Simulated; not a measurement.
# V_F (0) in a 64-atom cell of BaSnF6 (R-3)

Wanted: the geometry of V_F at charge 0 in BaSnF6 (R-3), and the states that it brings. We take a cell of 64 host atoms with 1 F taken out.

Main program and level: unnamed code; plane-wave PAW DFT, PBEsol; relaxation and single points of a defect supercell.

### Step 1. The structure

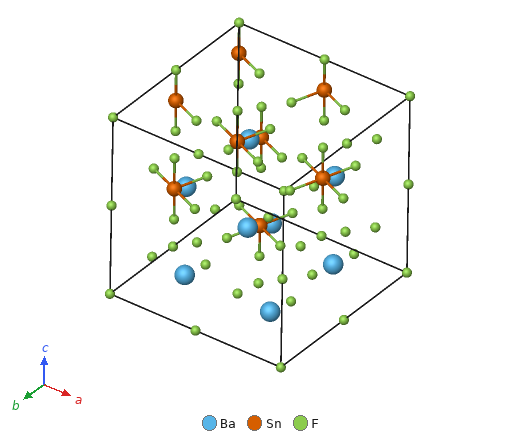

The cell as given, from a free direction (barium blue, tin orange, fluorine green). Bonds to atoms that aren't drawn are left out. Some periodic images of atoms are drawn too.

The cell holds 63 atoms: 8 Ba, 8 Sn and 47 F. Its edges and angles: a = 9.874 Å, b = 9.874 Å, c = 9.874 Å, α = 97.5°, β = 97.5°, γ = 97.5°. It derives from BaSnF6 (space group R-3). Nearest the centre at fractional (0.629, 0.585, 0.284): Sn50 at 1.98 Å, F51 at 2.69 Å, F55 at 2.69 Å, Ba56 at 2.79 Å, F38 at 2.79 Å, F21 at 2.79 Å, F7 at 2.82 Å, Ba49 at 2.90 Å.

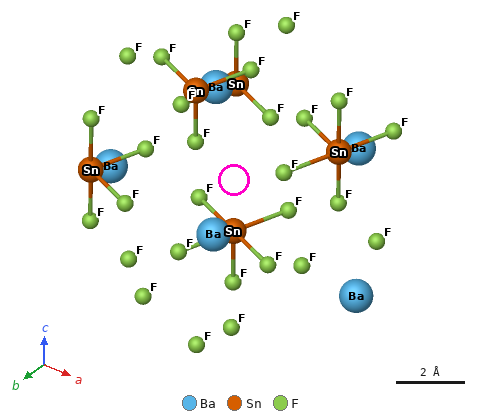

The atoms within 5 Å of the centre. A ring marks the centre wherever it is empty. Bonds to atoms that aren't drawn are left out.

Screening for the image-charge correction: ε∞ = (2.44, 2.44, 2.55), ε0 = (10.54, 10.54, 10.08), from a response run on this crystal (DFPT, PBEsol) at that run's own cell.

The cell's shortest repeat is 9.9 Å.

The run is spin-polarised, with the moment locked to 1 μB.

### Step 2. Relaxing the atoms, PBEsol

Each atom starts 0.05 Å or so off its site in a random direction. Forces are taken at one point at (¼, ¼, ¼). The electron count is odd, so at least one spin is unpaired; this run locks the moment at 1 μB.

Input file q0_M1.relax/input.yaml:

```yaml
crystal:
  lattice:
    - [7.42103056, 4.28453396, 4.90544126]
    - [-7.42103056, 4.28453396, 4.90544126]
    - [0.0, -8.56906801, 4.90544117]
  atoms:
    - { symbol: Ba, position: [0.0, 0.0, 0.0] }
    - { symbol: Sn, position: [0.25, 0.25, 0.25] }
    - { symbol: F, position: [0.12931009, 0.08510927, 0.28427489] }
    - { symbol: F, position: [0.28427489, 0.12931009, 0.08510927] }
    - { symbol: F, position: [0.41489073, 0.21572511, 0.37068991] }
    - { symbol: F, position: [0.21572511, 0.37068991, 0.41489073] }
    - { symbol: F, position: [0.37068991, 0.41489073, 0.21572511] }
    - { symbol: F, position: [0.08510927, 0.28427489, 0.12931009] }
    - { symbol: Ba, position: [0.0, 0.0, 0.5] }
    - { symbol: Sn, position: [0.25, 0.25, 0.75] }
    - { symbol: F, position: [0.12931009, 0.08510927, 0.78427489] }
    - { symbol: F, position: [0.28427489, 0.12931009, 0.58510927] }
    - { symbol: F, position: [0.41489073, 0.21572511, 0.87068991] }
    - { symbol: F, position: [0.21572511, 0.37068991, 0.91489073] }
    - { symbol: F, position: [0.37068991, 0.41489073, 0.71572511] }
    - { symbol: F, position: [0.08510927, 0.28427489, 0.62931009] }
    - { symbol: Ba, position: [0.0, 0.5, 0.0] }
    - { symbol: Sn, position: [0.25, 0.75, 0.25] }
    - { symbol: F, position: [0.12931009, 0.58510927, 0.28427489] }
    - { symbol: F, position: [0.28427489, 0.62931009, 0.08510927] }
    - { symbol: F, position: [0.41489073, 0.71572511, 0.37068991] }
    - { symbol: F, position: [0.21572511, 0.87068991, 0.41489073] }
    - { symbol: F, position: [0.37068991, 0.91489073, 0.21572511] }
    - { symbol: F, position: [0.08510927, 0.78427489, 0.12931009] }
    - { symbol: Ba, position: [0.0, 0.5, 0.5] }
    - { symbol: Sn, position: [0.25, 0.75, 0.75] }
    - { symbol: F, position: [0.12931009, 0.58510927, 0.78427489] }
    - { symbol: F, position: [0.28427489, 0.62931009, 0.58510927] }
    - { symbol: F, position: [0.41489073, 0.71572511, 0.87068991] }
    - { symbol: F, position: [0.21572511, 0.87068991, 0.91489073] }
    - { symbol: F, position: [0.37068991, 0.91489073, 0.71572511] }
    - { symbol: F, position: [0.08510927, 0.78427489, 0.62931009] }
    - { symbol: Ba, position: [0.5, 0.0, 0.0] }
    - { symbol: Sn, position: [0.75, 0.25, 0.25] }
    - { symbol: F, position: [0.62931009, 0.08510927, 0.28427489] }
    - { symbol: F, position: [0.78427489, 0.12931009, 0.08510927] }
    - { symbol: F, position: [0.91489073, 0.21572511, 0.37068991] }
    - { symbol: F, position: [0.71572511, 0.37068991, 0.41489073] }
    - { symbol: F, position: [0.87068991, 0.41489073, 0.21572511] }
    - { symbol: F, position: [0.58510927, 0.28427489, 0.12931009] }
    - { symbol: Ba, position: [0.5, 0.0, 0.5] }
    - { symbol: Sn, position: [0.75, 0.25, 0.75] }
    - { symbol: F, position: [0.62931009, 0.08510927, 0.78427489] }
    - { symbol: F, position: [0.78427489, 0.12931009, 0.58510927] }
    - { symbol: F, position: [0.91489073, 0.21572511, 0.87068991] }
    - { symbol: F, position: [0.71572511, 0.37068991, 0.91489073] }
    - { symbol: F, position: [0.87068991, 0.41489073, 0.71572511] }
    - { symbol: F, position: [0.58510927, 0.28427489, 0.62931009] }
    - { symbol: Ba, position: [0.5, 0.5, 0.0] }
    - { symbol: Sn, position: [0.75, 0.75, 0.25] }
    - { symbol: F, position: [0.78427489, 0.62931009, 0.08510927] }
    - { symbol: F, position: [0.91489073, 0.71572511, 0.37068991] }
    - { symbol: F, position: [0.71572511, 0.87068991, 0.41489073] }
    - { symbol: F, position: [0.87068991, 0.91489073, 0.21572511] }
    - { symbol: F, position: [0.58510927, 0.78427489, 0.12931009] }
    - { symbol: Ba, position: [0.5, 0.5, 0.5] }
    - { symbol: Sn, position: [0.75, 0.75, 0.75] }
    - { symbol: F, position: [0.62931009, 0.58510927, 0.78427489] }
    - { symbol: F, position: [0.78427489, 0.62931009, 0.58510927] }
    - { symbol: F, position: [0.91489073, 0.71572511, 0.87068991] }
    - { symbol: F, position: [0.71572511, 0.87068991, 0.91489073] }
    - { symbol: F, position: [0.87068991, 0.91489073, 0.71572511] }
    - { symbol: F, position: [0.58510927, 0.78427489, 0.62931009] }
  host:
    repeats: [2, 2, 2]
    atoms:
      - { symbol: Ba, position: [0.0, 0.0, 0.0] }
      - { symbol: Sn, position: [0.5, 0.5, 0.5] }
      # ... 6 more atoms of the perfect host
basis:
  ecutwfc: 420
  xc_grid: 2
hamiltonian:
  xc: pbesol
kpoints:
  mp_grid: { grid: [1, 1, 1], shift: [0.25, 0.25, 0.25] }
magnetization:
  spin_polarized: true
  initial_magnetization: 1
  spin_locking: { lock_magnetization: hard }
scf:
  occupations: { method: fixed }
  max_iter: 100
output:
  forces: true
  charged_corrections:
    epsilon: [2.44, 2.44, 2.55]
    static_epsilon: [10.54, 10.54, 10.08]
    defect_position: [0.62931, 0.585109, 0.284275]
relax:
  f_tol: 0.02
  max_steps: 80
  random_displacement: { amplitude: 0.05, seed: 8389 }
checkpoint:
  write: "../q0_M1.relax.run"
  compress: false
  write_wavefunctions: true
  write_every: 100000
```

The run is started by

```console
> dft run input.yaml --threads 4 --pin off --max-ram 7536MiB --backend cpu --events-out ev --progress --plain --runs-dir out
```

Numbers of over 12 decimals in the logs are rounded to 6 here.

What it wrote:

```text
[... repeated set-up lines and file paths are left out, and long positions are rounded to six places ...]
Engine: dft, aarch64-unknown-linux-gnu
Pseudopotentials: kind: paw
Pseudopotential: Ba, paw, valence charge 10, recommended cutoff 420 eV (normal), Ba.paw
Pseudopotential: Sn, paw, valence charge 14, recommended cutoff 420 eV (normal), Sn.paw
Pseudopotential: F, paw, valence charge 7, recommended cutoff 420 eV (normal), F.paw
Functional definition: PBEsol
  exchange = pbesol_x
  correlation = pbesol_c
Crystal: 63 atoms, lattice volume = 935.830 Å³
Basis set: ecut = 420 eV, 18341 PW (Γ), exchange–correlation on 144×144×144 points (8 copies of the dense FFT grid, shifted against one another)
Bands: 324, of which v1, the nominal top of the filled ones, is band 261 counted from 1 (260 counted from 0)
Symmetry: 1 space group operations
k-points: 1
Non-local potential: Ba, projectors of the file, l = 0: 3, l = 1: 2, l = 2: 2, l = 3: 2
Non-local potential: Sn, projectors of the file, l = 0: 2, l = 1: 2, l = 2: 2, l = 3: 2
Non-local potential: F, projectors of the file, l = 0: 2, l = 1: 2, l = 2: 1
PAW form: soft (Blöchl's): semilocal exchange-correlation on the pseudo side does not see the compensation charge
PAW frozen core: Ba, regenerated for the run's functional, and the local potential with it (the file was generated under x = pbe(κ = 0.804, μ = 0.219515), c = pbe(β = 0.066725))
PAW frozen core: Sn, regenerated for the run's functional, and the local potential with it (the file was generated under x = pbe(κ = 0.804, μ = 0.219515), c = pbe(β = 0.066725))
PAW frozen core: F, regenerated for the run's functional, and the local potential with it (the file was generated under x = pbe(κ = 0.804, μ = 0.219515), c = pbe(β = 0.066725))
PAW one-centre angular grid: Ba, 194 points (default); XC on 64 Gauss nodes
PAW one-centre angular grid: Sn, 590 points (default); XC on 64 Gauss nodes
PAW one-centre angular grid: F, 110 points (default); XC on 64 Gauss nodes
Initial density: superposition of atomic densities (chi_scale 0.1, normalization cell, long waves kept (reshape's long-wave potential 0.22 eV rms))
Starting moments: Σ|m| = 1 μB on 63 of 63 sites
Initial wavefunctions: pseudopotential atomic-orbital guess
Functional: x = pbesol(κ = 0.804, μ = 0.123457), c = pbesol(β = 0.046)
SCF iter   1: F=—  HF=-132216.348432 eV  |F-HF|=—  |Δ(HF+E_count)|=         —  Δρ=5.50e-2 (↑5.49e-2 ↓5.50e-2)  dr2=9.95e1  dr2_m=1.61e-1  M=1.000 μB ∫|m|=1.086 μB  β_m=0.30  ethr=3.10e-3  ⟨swp⟩=7.0  Hψ=2470  notcnv=0  defer=119
preconditioner: auto → Resta (q_TF=auto, 2.475 Å⁻¹)  ε∞=3.7  [insulator: Δε(μ)=1.686 eV  Ē_g=16.556 eV  n_scr=224 (ndim 8)  ℏωp=27.3 eV  f_vac=0.002  ε∞_Penn≈3.7]
spin=Collinear: Resta preconditioning applied to the charge; magnetization (m = ρ↑ − ρ↓) channel mixes plain (no charge-response kernel on spin).
SCF iter   2: F=—  HF=-132193.316419 eV  |F-HF|=—  |Δ(HF+E_count)|=    2.30e1  Δρ=2.53e-2 (↑2.50e-2 ↓2.53e-2)  dr2=2.92e1  dr2_m=8.61e-2  M=1.000 μB ∫|m|=1.081 μB  β_m=0.43  ethr=3.10e-3  ⟨swp⟩=4.0  Hψ=1219  notcnv=0  defer=118
SCF iter   3: F=—  HF=-132183.650364 eV  |F-HF|=—  |Δ(HF+E_count)|=    9.67e0  Δρ=9.86e-3 (↑9.62e-3 ↓9.86e-3)  dr2=6.48e0  dr2_m=1.61e-2  M=1.000 μB ∫|m|=1.068 μB  β_m=0.62  ethr=3.10e-3  ⟨swp⟩=3.0  Hψ=1136  notcnv=0  defer=120
SCF iter   4: F=—  HF=-132180.693545 eV  |F-HF|=—  |Δ(HF+E_count)|=    2.96e0  Δρ=2.63e-3 (↑2.58e-3 ↓2.63e-3)  dr2=2.86e-1  dr2_m=2.71e-4  M=1.000 μB ∫|m|=1.061 μB  β_m=0.78  ethr=1.24e-3  ⟨swp⟩=3.0  Hψ=1166  notcnv=0  defer=121
SCF iter   5: F=—  HF=-132180.715753 eV  |F-HF|=—  |Δ(HF+E_count)|=   2.22e-2  Δρ=2.01e-3 (↑1.97e-3 ↓2.01e-3)  dr2=9.66e-2  dr2_m=8.93e-5  M=1.000 μB ∫|m|=1.058 μB  β_m=0.71  ethr=5.48e-5  ⟨swp⟩=3.0  Hψ=1065  notcnv=0  defer=123
SCF iter   6: F=—  HF=-132180.703116 eV  |F-HF|=—  |Δ(HF+E_count)|=   1.26e-2  Δρ=5.08e-4 (↑4.87e-4 ↓5.08e-4)  dr2=7.21e-3  dr2_m=9.90e-6  M=1.000 μB ∫|m|=1.058 μB  β_m=0.71  ethr=1.85e-5  ⟨swp⟩=3.0  Hψ=1050  notcnv=0  defer=123
SCF iter   7: F=—  HF=-132180.705699 eV  |F-HF|=—  |Δ(HF+E_count)|=   2.58e-3  Δρ=1.30e-4 (↑1.29e-4 ↓1.30e-4)  dr2=5.54e-4  dr2_m=7.10e-7  M=1.000 μB ∫|m|=1.057 μB  β_m=0.82  ethr=1.38e-6  ⟨swp⟩=2.0  Hψ=1121  notcnv=0  defer=123
SCF iter   8: F=—  HF=-132180.706415 eV  |F-HF|=—  |Δ(HF+E_count)|=   7.16e-4  Δρ=1.09e-4 (↑1.07e-4 ↓1.09e-4)  dr2=2.60e-4  dr2_m=3.36e-7  M=1.000 μB ∫|m|=1.057 μB  β_m=0.68  ethr=1.06e-7  ⟨swp⟩=2.0  Hψ=1043  notcnv=0  defer=123
SCF iter   9: F=-132180.706400 eV  HF=-132180.706392 eV  |F-HF|=7.87e-6  |Δ(HF+E_count)|=   2.25e-5  Δρ=1.50e-5 (↑1.48e-5 ↓1.50e-5)  dr2=7.59e-6  dr2_m=1.21e-8  M=1.000 μB ∫|m|=1.057 μB  ethr=1.92e-9  ⟨swp⟩=3.5  Hψ=2501  notcnv=0
SCF 1 converged in 9 iterations: F = -132180.706400 eV  dr2 = 7.59e-6
  greatest PAW one-centre occupation: 0.998 electrons in one spin orbital (limit 2), on the Sn atom at site 41 (counted from 0), in its partial waves of l = 2
relax step   1: F+E_penalty+E_count = -132180.70640020 eV  Δ(F+E_penalty+E_count) = +0.000e0 eV  max|allowed force component| = 1.917e0 eV/Å  Δτ_max = 0.0000 Å  (9 SCF iters, dr2 threshold 1.00e-5 eV, accepted)
[... the SCF cycles and remarks between the steps are left out from here to the last step ...]
relax step   2: F+E_penalty+E_count = -132181.52324023 eV  Δ(F+E_penalty+E_count) = -8.168e-1 eV  max|allowed force component| = 8.018e-1 eV/Å  Δτ_max = 0.1950 Å  (6 SCF iters, dr2 threshold 1.00e-4 eV, accepted)
relax step   3: F+E_penalty+E_count = -132181.75687453 eV  Δ(F+E_penalty+E_count) = -2.336e-1 eV  max|allowed force component| = 1.099e-1 eV/Å  Δτ_max = 0.1113 Å  (7 SCF iters, dr2 threshold 4.02e-5 eV, accepted)
relax step   4: F+E_penalty+E_count = -132181.77143790 eV  Δ(F+E_penalty+E_count) = -1.456e-2 eV  max|allowed force component| = 7.200e-2 eV/Å  Δτ_max = 0.0731 Å  (8 SCF iters, dr2 threshold 7.55e-7 eV, accepted)
SCF iter   1: F=—  HF=-132181.780190 eV  |F-HF|=—  |Δ(HF+E_count)|=         —  Δρ=1.17e-3 (↑1.07e-3 ↓1.17e-3)  dr2=1.88e-2  dr2_m=4.12e-4  M=1.000 μB ∫|m|=1.074 μB  β_m=0.30  ethr=3.69e-5  ⟨swp⟩=5.0  Hψ=1373  notcnv=0  defer=123
SCF iter   2: F=—  HF=-132181.776398 eV  |F-HF|=—  |Δ(HF+E_count)|=   3.79e-3  Δρ=7.72e-4 (↑7.02e-4 ↓7.72e-4)  dr2=7.77e-3  dr2_m=2.08e-4  M=1.000 μB ∫|m|=1.074 μB  β_m=0.56  ethr=3.60e-6  ⟨swp⟩=2.0  Hψ=940  notcnv=0  defer=123
SCF iter   3: F=—  HF=-132181.774404 eV  |F-HF|=—  |Δ(HF+E_count)|=   1.99e-3  Δρ=1.13e-4 (↑9.98e-5 ↓1.13e-4)  dr2=2.10e-4  dr2_m=6.41e-6  M=1.000 μB ∫|m|=1.074 μB  β_m=0.60  ethr=1.49e-6  ⟨swp⟩=2.5  Hψ=1046  notcnv=0  defer=123
SCF iter   4: F=—  HF=-132181.774425 eV  |F-HF|=—  |Δ(HF+E_count)|=   2.10e-5  Δρ=4.49e-5 (↑4.36e-5 ↓4.49e-5)  dr2=4.50e-5  dr2_m=8.10e-7  M=1.000 μB ∫|m|=1.075 μB  β_m=0.66  ethr=4.04e-8  ⟨swp⟩=2.5  Hψ=953  notcnv=0  defer=112
SCF iter   5: F=—  HF=-132181.774815 eV  |F-HF|=—  |Δ(HF+E_count)|=   3.90e-4  Δρ=1.08e-5 (↑1.06e-5 ↓1.08e-5)  dr2=3.96e-6  dr2_m=1.93e-8  M=1.000 μB ∫|m|=1.075 μB  β_m=0.73  ethr=8.63e-9  ⟨swp⟩=2.0  Hψ=1021  notcnv=0  defer=112
SCF iter   6: F=—  HF=-132181.774816 eV  |F-HF|=—  |Δ(HF+E_count)|=   5.91e-7  Δρ=6.19e-6 (↑5.30e-6 ↓6.19e-6)  dr2=7.97e-7  dr2_m=6.41e-9  M=1.000 μB ∫|m|=1.075 μB  β_m=0.69  ethr=7.60e-10  ⟨swp⟩=2.0  Hψ=989  notcnv=0  defer=112
SCF iter   7: F=—  HF=-132181.774816 eV  |F-HF|=—  |Δ(HF+E_count)|=   6.97e-8  Δρ=2.43e-6 (↑2.34e-6 ↓2.43e-6)  dr2=1.31e-7  dr2_m=1.11e-9  M=1.000 μB ∫|m|=1.075 μB  β_m=0.74  ethr=1.53e-10  ⟨swp⟩=2.0  Hψ=991  notcnv=0  defer=112
SCF iter   8: F=-132181.774816 eV  HF=-132181.774816 eV  |F-HF|=6.34e-9  |Δ(HF+E_count)|=   6.64e-8  Δρ=6.32e-7 (↑5.88e-7 ↓6.32e-7)  dr2=1.30e-8  dr2_m=1.10e-10  M=1.000 μB ∫|m|=1.075 μB  ethr=1.92e-11  ⟨swp⟩=4.0  Hψ=1857  notcnv=0
SCF 5 converged in 8 iterations: F = -132181.774816 eV  dr2 = 1.30e-8
relax step   5: F+E_penalty+E_count = -132181.77481615 eV  Δ(F+E_penalty+E_count) = -3.378e-3 eV  max|allowed force component| = 1.603e-2 eV/Å  Δτ_max = 0.0205 Å  (8 SCF iters, accepted)
NSCF: frozen V_eff on 1 k-points
the band table was solved once a step of the walk had ended and its energy, with any forces and stress, was formed, with the checks that follow a solve (2948 applications of the Hamiltonian). They found nothing against the state; [...]
SCF converged after 8 iterations
Stability checked in part: among states of this total moment the steps that led to this state did not find it unstable. No probe was made; neither looks for a lower state of another moment (fixed_total_moment; see scf.lower_state_search)
Magnetization: 1.0000 μB (261.0000 up, 260.0000 down)
Absolute magnetization: 1.0480 μB (∫|ρ↑−ρ↓|, with the PAW one-centre terms)
Spin contamination: 0.0013 ħ² per cell (⟨S²⟩ above its minimum at these occupations)
Per-site moments (μB) at R_I (Å): [(0.000145193, 1.136356), (4.8602608277827874e-5, 0.814884), (7.877660428744534e-5, 0.822073), [... 60 left out ...]
Free energy (F): -132181.774816 eV
Harris-Foulkes:  -132181.774816 eV  (|F-HF|=6.34e-9)
Internal energy: -132181.774816 eV  (E = F + TS)
E sigma→0 (E₀):  -132181.774816 eV
Fermi energy:    6.533018 (↑ 6.533018, ↓ 3.402902) eV
--- Per-component energies (eV) ---
  E_band       = -2804.788452
  E_kinetic    = 12545.001653
  E_local      = -39933.688428  (includes V_loc(G=0)·N_el)
  E_nonlocal   = 3713.032148
  E_hartree    = 16921.722715
  E_xc         = -8036.061785
  E_vxc        = -6596.358810  (∫ρ·V_xc dr)
  E_paw        = -82842.342973  (= ΣΔE_a)
  E_vpaw       = -6376.314060  (= ΣTr[D̂ρ^β])
  E_aug_tail   = 0.095201  (compensation charges beyond the density's cutoff)
  E_ewald      = -34555.018334
  E_core_change = 5.484987  (= ΣΔE_core)
  E_smearing   = -0.000000  (= −TS)
  E_closure    = 0.000000  (closes the sum)
  Σ components = -132181.774816   (vs F -132181.774816, Δ=0.00e0)
--- Forces (eV/Å), atoms counted from 1 ---
  atom   1  Ba     0.00004278    -0.00163145    -0.00074419
  atom   2  Sn     0.00063005    -0.00121228    -0.00224141
  [... 4 atoms left out ...]
  atom   7  F      0.00279940     0.00266519     0.00357244
  [... 13 atoms left out ...]
  atom  21  F      0.00075066    -0.00237288    -0.00034001
  [... 16 atoms left out ...]
  atom  38  F      0.00025566     0.00302050    -0.00407865
  [... 10 atoms left out ...]
  atom  49  Ba     0.00802344    -0.00379294    -0.00210315
  atom  50  Sn     0.01603471     0.01162057     0.01320980
  atom  51  F     -0.00502116    -0.00719073     0.00110953
  atom  52  F      0.00232179     0.00357245    -0.00464123
  atom  53  F     -0.00045074    -0.00208940     0.00602997
  [... 1 atom left out ...]
  atom  55  F      0.00520477     0.00302424    -0.00430096
  atom  56  Ba    -0.00325888     0.00245048    -0.00126100
  [... 7 atoms left out ...]
  max |Σ_I F_I| component: 2.82e-5 eV/Å
--- Band table (eV) ---
  k-point 0 ↑: bands = ["-19.7979", "-19.7169", "-19.6947", "-19.6919", [... 316 left out ...] "14.6849", "14.7576", "14.8248", "14.9806"]
  k-point 0 ↓: bands = ["-19.7964", "-19.7162", "-19.6932", "-19.6910", [... 316 left out ...] "14.6931", "14.7716", "14.8845", "15.0046"]
--- Relaxed structure (5 steps of the walk, 5 accepted, 0 SCFs on fresh bases) ---
  F+E_penalty+E_count = -132181.77481615 eV   max|allowed force component| = 1.603e-2 eV/Å
  atoms:
    - { symbol: Ba, position: [-0.002806, -0.003065, 0.004452] }
    - { symbol: Sn, position: [0.251286, 0.251757, 0.249999] }
    [... 4 atoms left out ...]
    - { symbol: F, position: [0.377126, 0.416296, 0.220143] }
    [... 13 atoms left out ...]
    - { symbol: F, position: [0.423981, 0.703084, 0.361343] }
    [... 16 atoms left out ...]
    - { symbol: F, position: [0.705243, 0.387820, 0.401311] }
    [... 10 atoms left out ...]
    - { symbol: Ba, position: [0.497362, 0.501046, -0.011965] }
    - { symbol: Sn, position: [0.744609, 0.741130, 0.257583] }
    - { symbol: F, position: [0.775964, 0.617544, 0.082307] }
    - { symbol: F, position: [0.927359, 0.722171, 0.377171] }
    - { symbol: F, position: [0.720260, 0.884457, 0.420955] }
    [... 1 atom left out ...]
    - { symbol: F, position: [0.575236, 0.773489, 0.126045] }
    - { symbol: Ba, position: [0.491112, 0.495031, 0.510439] }
    [... 7 atoms left out ...]
```

It took 2.6 min on 4 threads of Arm Neoverse V2, shared host; peak memory 3.4 GiB; 10 min of CPU time.

(Part 1 of 2 ends here.)

[Logs are printed without paths, hosts, clocks, repeated set-up lines and the standing remarks that a program may print on its own settings, such as how far it seeks lower states.]

[Hosts, paths, dates, database ids (printed as entryN), source tags and the programs' standing remarks are cut or masked in the printed files.]

[A defect's name tells the site on which it was built; relaxed atoms can leave that site.]

[For some hosts the program warned that the k-mesh of the response run may be too coarse for force constants and the static dielectric constant; such warnings are not shown here.]
